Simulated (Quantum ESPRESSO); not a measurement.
# Which axis? Three views of Al₂O₃

Al₂O₃, orthorhombic, space group Cmc2₁ (No. 36), a = 9.717 Å, b = 5.536 Å and c = 4.946 Å. Cell and atoms were relaxed with PBEsol in Quantum ESPRESSO.

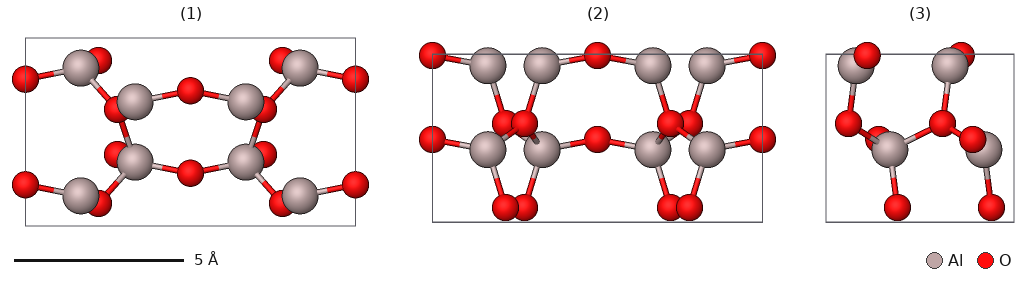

**Panel (1) looks down which axis?** Down c: its outline is spanned by a and b (9.72 by 5.54 Å), which the scale bar confirms.

**Panel (2) looks down which axis?** Down b: its outline is spanned by a and c (9.72 by 4.95 Å), which the scale bar confirms.

**Panel (3) looks down which axis?** Down a: its outline is spanned by b and c (5.54 by 4.95 Å), which the scale bar confirms.

Atoms that lie behind one another merge in such a view: the 22 balls drawn show at 12 places down a, 22 places down b and 22 places down c.

Al₂O₃ normally takes another structure (R3̄c).

Measured cost: 2.7 min on 8 MPI ranks of Arm Neoverse V1, shared host (Quantum ESPRESSO's pw.x, cell relaxation, PBEsol, Al2O3, 10 atoms, k-mesh 4×4×4, cutoff 45 Ry).

[This study's Quantum ESPRESSO runs used version 7.5.]
